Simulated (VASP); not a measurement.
# Structure of ScF₃

ScF₃ in the cubic space group Pm3̄m, with a = 4.069 Å. This is the relaxed structure, by PBE in VASP.

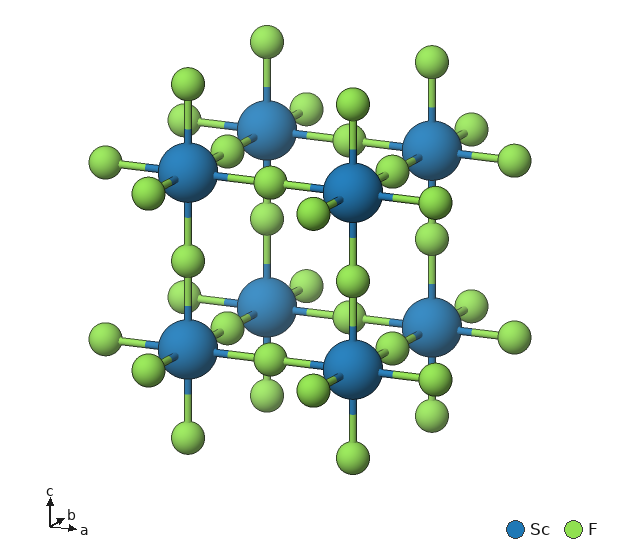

Atoms beyond the cell are drawn where they complete the neighbours of those inside.

**By how many F atoms is Sc surrounded, and in which shape?** Six F, at the corners of a regular octahedron, 2.03 Å away.

**And seen from F: to which atoms is it bound?** To two Sc.

**Which formula do these two numbers give?** Each Sc has 6 bonds to F and each F has 2 to Sc, so there are 6/2 = 3 F for each Sc: ScF₃.

The run (VASP, cell relaxation, PBE, ScF3, 4 atoms, k-mesh 6×6×6, cutoff 520 eV) took 16 s on 4 MPI ranks of AMD EPYC 7R43 (Zen 3), shared host.
